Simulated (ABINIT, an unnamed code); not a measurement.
# Diamond (Fd-3m, 2 atoms a cell): G0W0 with ABINIT, start to end, part 2 of 2

Aim: the G0W0 gap of Diamond (Fd-3m, 2 atoms a cell) on LDA, step by step.

ABINIT 10.8.3.22 (patched build); LDA and many-body steps on it, plane waves. Known limits of the many-body steps: not at the basis limit; coarse k mesh.

So far. Step 2 (Ground state): The gap is indirect, with the least direct gap 1.38 eV higher. Step 3 (Bands along the symmetry lines): The gap is 4.142 eV, −0.036 eV from the run before at this level.

## Step 4: Empty states on the mesh, 6×6×6 mesh, 82 bands

Level of this step: DFT, LDA, plane waves, norm-conserving pseudopotentials (ABINIT).

The sums over transitions need many empty states on a uniform mesh; this step solves for them.

Input file run.abi:

```
acell 3*1.0 Angstrom
rprim 
  -0.000000000000 1.783370000000 1.783370000000
  1.783370000000 -0.000000000000 1.783370000000
  1.783370000000 1.783370000000 0.000000000000
ntypat 1
znucl 6
natom 2
typat 1 1
xred 
  -0.000000000000 0.000000000000 0.000000000000
  0.250000000000 0.250000000000 0.250000000000
pp_dirpath "pseudos"
pseudos "C.upf"
ecut 37
ngkpt 6 6 6
nshiftk 1
shiftk 0 0 0
kptopt 1
chksymbreak 0
iscf -2
irdden 1
istwfk *1
nband 82
nbdbuf 6
tolwfr 1e-09
nstep 60
prtvol 0
indata_prefix "in"
outdata_prefix "out"
tmpdata_prefix "tmp"
```

Run with:

```
> abinit run.abi > log
```

Numbers of over 12 decimals in the logs are rounded to 6 here.

What it wrote:

```text
.Version 10.8.3.22 of ABINIT. v10.8.2 released Aug 2026.

 Symmetries : space group Fd -3 m (#227); Bravais cF (face-center cubic)
[... echo of the input left out ...]
== DATASET  1 ==================================================================
-   mpi_nproc: 1, omp_nthreads: -1 (-1 if OMP is not activated)

--- !DatasetInfo
iteration_state: {dtset: 1, }
dimensions: {natom: 2, nkpt: 16, mband: 82, nsppol: 1, nspinor: 1, nspden: 1, mpw: 869, }
cutoff_energies: {ecut:  37.0, pawecutdg:  -1.0, }
electrons: {nelect:   8.00000000E+00, charge:   0.00000000E+00, occopt:   1.00000000E+00, tsmear:   1.00000000E-02, }

 Real(R)+Recip(G) space primitive vectors, cartesian coordinates (Bohr,Bohr^-1):
 R(1)=  0.0000000  3.3700809  3.3700809  G(1)= -0.1483644  0.1483644  0.1483644
 R(2)=  3.3700809  0.0000000  3.3700809  G(2)=  0.1483644 -0.1483644  0.1483644
 R(3)=  3.3700809  3.3700809  0.0000000  G(3)=  0.1483644  0.1483644 -0.1483644
 Unit cell volume ucvol=  7.6551017E+01 bohr^3
 Angles (23,13,12)=  6.00000000E+01  6.00000000E+01  6.00000000E+01 degrees

 getcut: wavevector=  0.0000  0.0000  0.0000  ngfft=  30  30  30
         ecut(hartree)=     37.000   => boxcut(ratio)=   2.30135

 getcut : COMMENT -
  Note that boxcut > 2.2 ; recall that boxcut=Gcut(box)/Gcut(sphere) = 2
  is sufficient for exact treatment of convolution.
  Such a large boxcut is a waste : you could raise ecut
  e.g. ecut=   48.989798 Hartrees makes boxcut=2

--- Pseudopotential description ------------------------------------------------
- C Generated using ONCVPSP code by D. R. Hamann
-  6.00000   4.00000  180309                  znucl, zion, pspdat
12 -1012 1 -1 1234                            pspcod,pspxc,lmax,lloc,mmax
     nproj     2     2
  pspatm : epsatm=    4.35103003
         --- l  ekb(1:nproj) -->
             0    6.431505    0.400560
             1   -4.185684   -0.892924
 pspatm: atomic psp has been read  and splines computed

--------------------------------------------------------------------------------

================================================================================
 prteigrs : about to open file out_EIG
 Non-SCF case, kpt    1 (  0.00000  0.00000  0.00000), residuals and eigenvalues=
  1.06E-10  1.28E-10  1.60E-10  3.96E-10  8.44E-11  6.65E-10  7.93E-10  9.45E-10
  6.98E-10  3.03E-10  4.37E-10  7.15E-11  3.47E-10  4.81E-10  8.17E-10  1.45E-10
  7.20E-11  3.81E-10  1.36E-10  4.79E-10  7.52E-10  5.42E-11  5.69E-10  9.18E-11
[...]
2.77E-07  6.78E-06
 -4.1574E-01  3.6879E-01  3.6879E-01  3.6879E-01  5.7315E-01  5.7315E-01
  5.7315E-01  8.6555E-01  1.0668E+00  1.3603E+00  1.3603E+00  1.3748E+00
  1.3748E+00  1.3748E+00  1.6300E+00  2.0909E+00  2.0909E+00  2.0909E+00
[...]
6.5754E+00  6.7406E+00  7.0561E+00  7.0561E+00  7.0561E+00  7.5441E+00
  7.5441E+00  7.5798E+00  7.5798E+00  7.5798E+00  7.5985E+00  7.5985E+00
  7.5985E+00  7.6969E+00  7.6969E+00  7.6969E+00
 prteigrs : prtvol=0 or 1, do not print more k-points.

--- !ResultsGS
iteration_state: {dtset: 1, }
comment   : Summary of ground state results
lattice_vectors:
- [ -0.0000000,   3.3700809,   3.3700809, ]
- [  3.3700809,  -0.0000000,   3.3700809, ]
- [  3.3700809,   3.3700809,   0.0000000, ]
lattice_lengths: [   4.76601,    4.76601,    4.76601, ]
lattice_angles: [ 60.000,  60.000,  60.000, ] # degrees, (23, 13, 12)
lattice_volume:   7.6551017E+01
convergence: {deltae:  0.000E+00, res2:  0.000E+00, residm:  9.975E-10, diffor:  0.000E+00, }
etotal    :  -1.20638261E+01
entropy   :   0.00000000E+00
fermie    :   3.68790911E-01
cartesian_stress_tensor: null
pressure_GPa: null
xred      :
- [  0.0000E+00,   0.0000E+00,   0.0000E+00,  C]
- [  2.5000E-01,   2.5000E-01,   2.5000E-01,  C]
cartesian_forces: null
force_length_stats: {min: null, max: null, mean: null, }

 Integrated electronic density in atomic spheres:
 ------------------------------------------------
 Atom  Sphere_radius  Integrated_density
    1        2.00000          4.69161343
    2        2.00000          4.65376417
================================================================================

 ----iterations are completed or convergence reached----

 Mean square residual over all n,k,spin=   33.656E-11; max=  99.746E-11
 reduced coordinates (array xred) for    2 atoms
       0.000000000000      0.000000000000      0.000000000000
       0.250000000000      0.250000000000      0.250000000000

 cartesian coordinates (angstrom) at end:
    1      0.000000     0.000000     0.000000
    2      0.891685     0.891685     0.891685
 length scales=  1.889726125908  1.889726125908  1.889726125908 bohr
              =  1.000000000000  1.000000000000  1.000000000000 angstroms
 prteigrs : about to open file out_EIG
 Eigenvalues (hartree) for nkpt=  16  k points:
 kpt#   1, nband= 82, wtk=  0.00463, kpt=  0.0000  0.0000  0.0000 (reduced coord)
[...]
6.57540    6.57540    6.57540    6.74057    7.05613    7.05613    7.05613    7.54408
   7.54408    7.57980    7.57980    7.57980    7.59846    7.59846    7.59846    7.69686
   7.69686    7.69687
 prteigrs : prtvol=0 or 1, do not print more k-points.

== END DATASET(S) ==============================================================
================================================================================

 -outvars: echo values of variables after computation  --------
            nband          82
             nkpt          16
          spgroup         227
 [... the other variables as echoed above ...]

 Calculation completed.
```

This step gave:

```
gap                                                           : 4.162 eV
k of the valence top                                          : 0, 0, 0
k of the conduction bottom                                    : 0.3333, 0.3333, 0
least direct gap                                              : 5.561 eV
k points computed                                             : 16
lowest point of the top converged band, above the valence top : 175.9665 eV
```

On this mesh the gap is 4.162 eV.

## Step 5: Screening, 6×6×6 mesh, 76 bands, screening to 217.7 eV

The RPA dielectric matrix is built and inverted for each q.

This step: RPA screening on LDA, plane waves, norm-conserving pseudopotentials.

Edit run.abi of step 4 so:

```diff
@@ -20,10 +20,11 @@
 chksymbreak 0
-iscf -2
-irdden 1
 istwfk *1
-nband 82
-nbdbuf 6
-tolwfr 1e-09
-nstep 60
-prtvol 0
+occopt 1
+irdwfk 1
+optdriver 3
+nband 76
+ecuteps 8
+inclvkb 2
+awtr 1
+symchi 1
 indata_prefix "in"
```

Run with:

```
> abinit run.abi > log
```

What it wrote:

```text
.Version 10.8.3.22 of ABINIT. v10.8.2 released Aug 2026.

 Symmetries : space group Fd -3 m (#227); Bravais cF (face-center cubic)
[... echo of the input left out ...]
== DATASET  1 ==================================================================
-   mpi_nproc: 1, omp_nthreads: -1 (-1 if OMP is not activated)

--- !DatasetInfo
iteration_state: {dtset: 1, }
dimensions: {natom: 2, nkpt: 16, mband: 76, nsppol: 1, nspinor: 1, nspden: 1, mpw: 869, }
cutoff_energies: {ecut:  37.0, pawecutdg:  -1.0, }
electrons: {nelect:   8.00000000E+00, charge:   0.00000000E+00, occopt:   1.00000000E+00, tsmear:   1.00000000E-02, }

 SCREENING: Calculation of the susceptibility and dielectric matrices

 Based on a program developped by R.W. Godby, V. Olevano, G. Onida, and L. Reining.
 Incorporated in ABINIT by V. Olevano, G.-M. Rignanese, and M. Torrent.
.Using double precision arithmetic ; gwpc =  8

[... cell and pseudopotentials left out ...]
--------------------------------------------------------------------------------

 ==== K-mesh for the wavefunctions ====
 Number of points in the irreducible wedge :    16
[... list of points left out ...]
 Together with 48 symmetry operations and time-reversal symmetry
 yields   216 points in the full Brillouin Zone.

 ==== Q-mesh for the screening function ====
 Number of points in the irreducible wedge :    16
[... list of points left out ...]
 Together with 48 symmetry operations and time-reversal symmetry
 yields   216 points in the full Brillouin Zone.

 setmesh: FFT mesh size selected  =    20x   20x   20
          total number of points  =         8000

 vcoul_init : cutoff-mode = AUXILIARY_FUNCTION
 q-points for optical limit:   1
     1)      0.000010    0.000020    0.000030

- screening: taking advantage of time-reversal symmetry
- Maximum band index for partially occupied states nbvw = 4
- Remaining bands to be divided among processors   nbcw = 72
- Number of bands treated by each node ~72

 Number of electrons calculated from density =    8.0000; Expected =    8.0000
 average of density, n =  0.104505
 r_s =    1.3170
 omega_plasma =   31.1835 [eV]

 calculating chi0 at frequencies [eV] :
  1    0.000000E+00    0.000000E+00
  2    0.000000E+00    3.118352E+01

--------------------------------------------------------------------------------
  q-point number  1        q = ( 0.000000, 0.000000, 0.000000) [r.l.u.]
--------------------------------------------------------------------------------
[... chi0 elements left out ...]
 For q-point:  0.000010 0.000020 0.000030
  dielectric constant =   5.7991
  dielectric constant without local fields =   6.2259

  Average fulfillment of the sum rule on Im[epsilon] for q-point    1 :     92.35  [%]
[... wings left out ...]
  q-point number  2        q = ( 0.166667, 0.000000, 0.000000) [r.l.u.]
--------------------------------------------------------------------------------
[... chi0 elements left out ...]
  Average fulfillment of the sum rule on Im[epsilon] for q-point    2 :     98.62  [%]

 [... 14 further q-points ...]
```

This step gave:

- ε∞ with local fields, on this mesh, along the program's q direction: 5.799
- the same without local fields: 6.226
- plasma frequency: 31.18 eV
- plane waves in the screening matrix: 65

Local fields lower ε∞ by 7 %. On a Γ-centred mesh this coarse the value itself is usually too large, while a short band sum pulls it down.

## Step 6: Self-energy, 6×6×6 mesh, 76 bands, screening to 217.7 eV

The self-energy is evaluated for the states that the input lists, and the levels follow from it, in one-shot runs by the linearised quasiparticle equation.

This step: G0W0 on LDA, plane waves, norm-conserving pseudopotentials.

Edit run.abi of step 5 so:

```diff
@@ -23,8 +23,17 @@
 irdwfk 1
-optdriver 3
+optdriver 4
 nband 76
+gwcalctyp 0
+ecutsigx 37
+symsigma 1
+nkptgw 2
+kptgw 
+  0.0000000000 0.0000000000 0.0000000000
+  0.3333333333 0.3333333333 0.0000000000
+bdgw 
+  2 7
+  3 6
 ecuteps 8
-inclvkb 2
-awtr 1
-symchi 1
+irdscr 1
+ppmodel 1
 indata_prefix "in"
```

Run with:

```
> abinit run.abi > log
```

What it wrote:

```text
.Version 10.8.3.22 of ABINIT. v10.8.2 released Aug 2026.

 Symmetries : space group Fd -3 m (#227); Bravais cF (face-center cubic)
[... echo of the input left out ...]
== DATASET  1 ==================================================================
-   mpi_nproc: 1, omp_nthreads: -1 (-1 if OMP is not activated)

--- !DatasetInfo
iteration_state: {dtset: 1, }
dimensions: {natom: 2, nkpt: 16, mband: 76, nsppol: 1, nspinor: 1, nspden: 1, mpw: 869, }
cutoff_energies: {ecut:  37.0, pawecutdg:  -1.0, }
electrons: {nelect:   8.00000000E+00, charge:   0.00000000E+00, occopt:   1.00000000E+00, tsmear:   1.00000000E-02, }

 SIGMA: Calculation of the GW corrections

 Based on a program developped by R.W. Godby, V. Olevano, G. Onida, and L. Reining.
 Incorporated in ABINIT by V. Olevano, G.-M. Rignanese, and M. Torrent.
.Using double precision arithmetic ; gwpc =  8

[... cell and pseudopotentials left out ...]
--------------------------------------------------------------------------------

 ==== K-mesh for the wavefunctions ====
 Number of points in the irreducible wedge :    16
[... list of points left out ...]
 Together with 48 symmetry operations and time-reversal symmetry
 yields   216 points in the full Brillouin Zone.

 ==== Q-mesh for screening function ====
 Number of points in the irreducible wedge :    16
[... list of points left out ...]
 Together with 48 symmetry operations and time-reversal symmetry
 yields   216 points in the full Brillouin Zone.

 vcoul_init : cutoff-mode = AUXILIARY_FUNCTION
 q-points for optical limit:   1
     1)      0.000010    0.000020    0.000030
 setmesh: FFT mesh size selected  =    32x   32x   32
          total number of points  =        32768

 Number of electrons calculated from density =    8.0000; Expected =    8.0000
 average of density, n =  0.104505
 r_s =    1.3170
 omega_plasma =   31.1835 [eV]

 === KS Band Gaps ===
  >>>> For spin  1
   Minimum direct gap =   5.5609 [eV], located at k-point      :   0.0000  0.0000  0.0000
   Fundamental gap    =   4.1619 [eV], Top of valence bands at :   0.0000  0.0000  0.0000
                                       Bottom of conduction at :   0.3333  0.3333  0.0000
 SIGMA fundamental parameters:
 PLASMON POLE MODEL  1
 number of plane-waves for SigmaX                  869
 number of plane-waves for SigmaC and W             65
 number of plane-waves for wavefunctions           869
 number of bands                                    76
 number of independent spin polarizations            1
 number of spinorial components                      1
 number of k-points in IBZ                          16
 number of q-points in IBZ                          16
 number of symmetry operations                      48
 number of k-points in BZ                          216
 number of q-points in BZ                          216
 number of frequencies for dSigma/dE                 9
 frequency step for dSigma/dE [eV]                0.25
 number of omega for Sigma on real axis              0
 max omega for Sigma on real axis  [eV]           0.00
 zcut for avoiding poles [eV]                     0.10

 EPSILON^-1 parameters (SCR file):
 dimension of the eps^-1 matrix on file             65
 dimension of the eps^-1 matrix used                65
 number of plane-waves for wavefunctions           869
 number of bands                                    76
 number of q-points in IBZ                          16
 number of frequencies                               2
 number of real frequencies                          1
 number of imag frequencies                          1

 matrix elements of self-energy operator (all in [eV])

 Perturbative Calculation

--- !SelfEnergy_ee
iteration_state: {dtset: 1, }
kpoint     : [   0.000,    0.000,    0.000, ]
spin       : 1
KS_gap     :    5.561
QP_gap     :    7.340
Delta_QP_KS:    1.780
data: !SigmaeeData |
     Band     E0 <VxcDFT>   SigX SigC(E0)      Z dSigC/dE  Sig(E)    E-E0       E
        2  10.035 -16.825 -19.311   1.580   0.830  -0.205 -17.576  -0.752   9.284
        3  10.035 -16.825 -19.311   1.580   0.830  -0.205 -17.576  -0.752   9.284
        4  10.035 -16.825 -19.311   1.580   0.830  -0.205 -17.576  -0.752   9.284
        5  15.596 -15.621  -9.487  -4.897   0.831  -0.203 -14.593   1.028  16.624
        6  15.596 -15.621  -9.487  -4.897   0.831  -0.203 -14.593   1.028  16.624
        7  15.596 -15.621  -9.487  -4.897   0.831  -0.203 -14.593   1.028  16.624

--- !SelfEnergy_ee
iteration_state: {dtset: 1, }
kpoint     : [   0.333,    0.333,    0.000, ]
spin       : 1
KS_gap     :    9.488
QP_gap     :   11.236
Delta_QP_KS:    1.748
data: !SigmaeeData |
     Band     E0 <VxcDFT>   SigX SigC(E0)      Z dSigC/dE  Sig(E)    E-E0       E
        3   4.709 -15.944 -20.324   3.100   0.817  -0.224 -16.989  -1.045   3.664
        4   4.709 -15.944 -20.324   3.100   0.817  -0.224 -16.989  -1.045   3.664
        5  14.197 -14.412  -8.811  -4.764   0.840  -0.191 -13.709   0.703  14.900
        6  17.756 -13.422  -7.015  -5.485   0.840  -0.190 -12.648   0.774  18.531

== END DATASET(S) ==============================================================
================================================================================

 -outvars: echo values of variables after computation  --------
           etotal      0.0000000000E+00
            nband          76
             nkpt          16
          spgroup         227
 [... the other variables as echoed above ...]

 Calculation completed.
```

Numbers from this step:

- G0W0 gap on the points computed: 5.616 eV
- starting gap on the mesh: 4.162 eV
- k of the valence top: 0, 0, 0
- k of the conduction bottom: 0.3333, 0.3333, 0
- Z at the valence top: 0.83
- Z at the conduction bottom: 0.84
- least direct G0W0 gap on the computed points: 7.340 eV

The gap on the mesh goes from 4.16 eV to 5.62 eV, a correction of +1.45 eV.

Limits: finite bands, cutoff and mesh; coarse k mesh. v1 is the top filled band, c1 the lowest empty one. Levels before and after the correction, in eV, zero at the valence-band top of each column:

```
           conduction bottom  valence top
Kohn-Sham               4.16         0.00
     G0W0               5.62         0.00
```

```csv
,level,energy (eV)
Kohn-Sham,Γ v3-v1,0.000
Kohn-Sham,Γ c1-c3,5.561
Kohn-Sham,(0.333 0.333 0) v2-v1,-5.326
Kohn-Sham,(0.333 0.333 0) c1,4.162
Kohn-Sham,(0.333 0.333 0) c2,7.721
G0W0,Γ v3-v1,0.000
G0W0,Γ c1-c3,7.340
G0W0,(0.333 0.333 0) v2-v1,-5.620
G0W0,(0.333 0.333 0) c1,5.616
G0W0,(0.333 0.333 0) c2,9.247
```

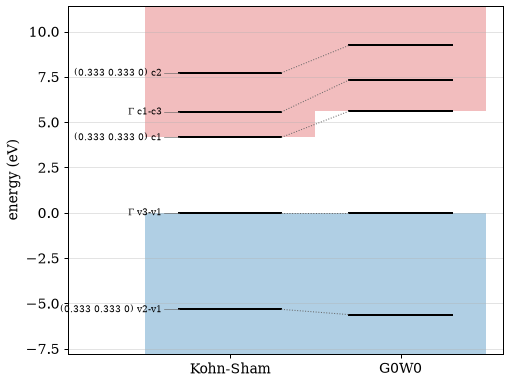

Levels before and after the correction. Shaded: valence and conduction bands.

## Step 8: Summary of results

| Property | Result |
| --- | --- |
| LDA gap | 4.14 eV, indirect |
| G0W0 gap on the mesh | 5.62 eV |
| GW settings | 6×6×6 mesh, 76 bands, screening to 217.7 eV, Godby-Needs plasmon pole |
| known limits | not at the basis limit; coarse k mesh |

**Reading.** G0W0 moves the gap on the mesh from 4.16 eV to 5.62 eV (+1.45 eV), with Z of 0.83 and 0.84 at the edges. Local fields lower the RPA ε∞ on this mesh from 6.23 to 5.80; a Γ-centred mesh this coarse tends to raise both, most where the direct gap is narrow, while a short band sum lowers them. Only 2 of the mesh's irreducible points were corrected, so a valley elsewhere could overtake. The dearest step here is «screening». Against experiment, by G0W0@LDA: the gap of 5.60 eV lies +0.10 eV from the measured 5.5 eV (kind not stated, quoted 2019); the gap of 5.60 eV lies +0.13 eV from the measured 5.47 eV (kind not stated, quoted 2024). The calculation has static nuclei and no excitons; a measured gap holds zero-point and thermal motion, which mostly lowers it. Bands and cutoff are finite, so the gap is not at the basis limit. The miss can reach some tenths of an eV and take either sign; the mesh is an error of its own. In the G0W0 run levels were corrected at 2 k points alone, so a gap called «on the mesh» is the least over those, and an edge elsewhere would be missed. The 6×6×6 mesh is coarse for this cell, which bears on the long-range parts of exchange and screening.

[Paths, hosts, dates, memory and timing lines, banners, echoed tables and standing remarks are left out of the program output.]

[Logs are printed without paths, hosts, clocks, repeated set-up lines and the standing remarks that a program may print on its own settings, such as how far it seeks lower states.]

[Runs of the session that timed out or met a known fault of the program may be left out.]

[Hosts, paths, dates, database ids (printed as entryN), source tags and the programs' standing remarks are cut or masked in the printed files.]

[G0W0 gaps are taken among the corrected bands and points alone; a level outside them can change the order at an edge.]

[Where the unnamed code stands beside ABINIT at settings called matched, ABINIT's density can come from a denser mesh and the files from another edition; pairs whose starting gaps differed by over 0.03 eV were left out, so agreement reads better than it is.]
